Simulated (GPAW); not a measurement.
Two runs on AlAs (F-43m).

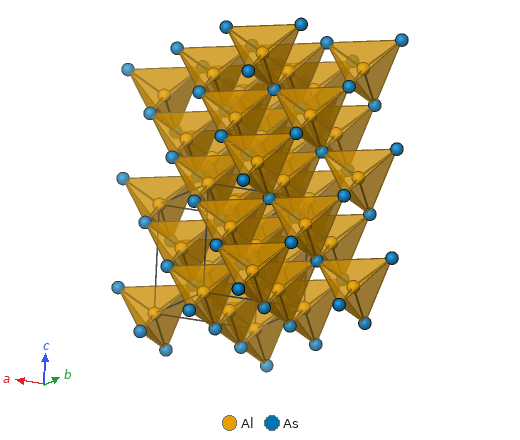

The structure (aluminium orange, arsenic blue). 1×2×2 conventional cells are drawn. Some periodic images of atoms are drawn too.

```xyz
2
Lattice="0.0000 2.8304 2.8304 2.8304 0.0000 2.8304 2.8304 2.8304 0.0000" Properties=species:S:1:pos:R:3 pbc="T T T"
Al    0.0000    0.0000    0.0000
As    1.4152    1.4152    1.4152
```

The cell and positions come from the Crystallography Open Database and are kept as given unless a step says otherwise.

The first (GPAW, G0W0 on PBE, PAW, 4×4×4 mesh, 143 bands, screening to 125 eV, Godby-Needs plasmon pole) moved the gap on the mesh from 1.43 eV to 2.03 eV.

Question: What gap does the second give (GPAW, G0W0 on PBE, PAW, 4×4×4 mesh, 143 bands, screening to 125 eV, multipole)?

2.06 eV, that is +0.03 eV from the first. These two treatments agree here; that need not hold for other pole counts or grids.

These stock PAW sets were not made for GW; the filled d or f shell of As lies in the frozen core, which bears on start and correction.

In the G0W0 run levels were corrected at 2 k points alone, so a gap called «on the mesh» is the least over those, and an edge elsewhere would be missed.

Wall times in the study that this comes from, which may hold more runs than are used here (GPAW, PBE, AlAs, 2 atoms, k-mesh 4×4×4, cutoff 450 eV), all on 4 MPI ranks of Arm Neoverse V2, shared host:

| run | bands | screening cutoff | frequencies | wall time |
| --- | --- | --- | --- | --- |
| states at fixed density | 153 | – | – | 4.5 s |
| G0W0 | 143 | 125 eV | plasmon pole | 19 s |
| G0W0 | 143 | 125 eV | – | 39 s |

Each time is that of one step. Some steps read the files of earlier runs, which need not all be listed here.

[Paths, hosts, dates, memory and timing lines, banners, echoed tables and standing remarks are left out of the program output.]

[Logs are printed without paths, hosts, clocks, repeated set-up lines and the standing remarks that a program may print on its own settings, such as how far it seeks lower states.]

[Runs of the session that timed out or met a known fault of the program may be left out.]

[Hosts, paths, dates, database ids (printed as entryN), source tags and the programs' standing remarks are cut or masked in the printed files.]
